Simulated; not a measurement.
# Structure of SrFeO₃

SrFeO₃ in the tetragonal space group P4/mmm, a = 3.765 Å and c = 3.702 Å. The picture shows the structure after relaxing cell and atoms with LDA.

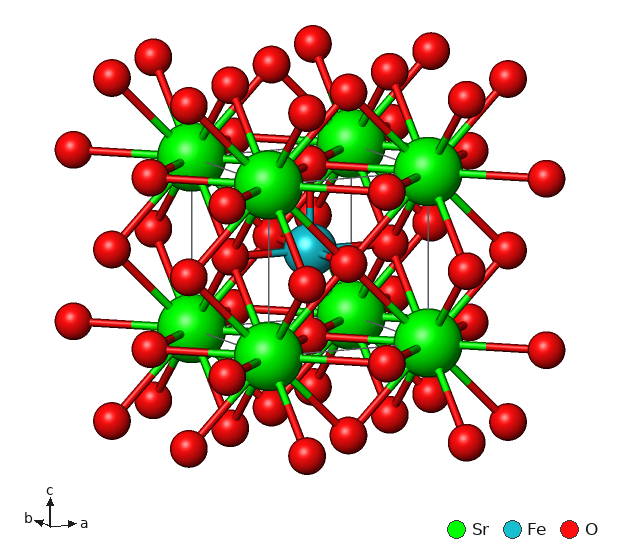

Atoms beyond the cell are drawn where they complete the neighbours of those inside.

## Questions

1. How many O atoms surround each Sr, and how are they arranged?
2. How many O atoms surround each Fe, and how are they arranged?

## Answers

1. Twelve O, at the corners of a cuboctahedron, 2.64–2.66 Å away.
2. Six O, at the corners of an octahedron, 1.85–1.88 Å away.

The structure is taken as given: this run doesn't tell whether it is the form that the compound takes at room conditions.

The run (cell relaxation, LDA, spin-polarised, SrFeO3, 10 atoms, k-mesh 4×8×8, cutoff 1224.5 eV) took 96 s on 8 threads of Arm Neoverse V2, shared host.
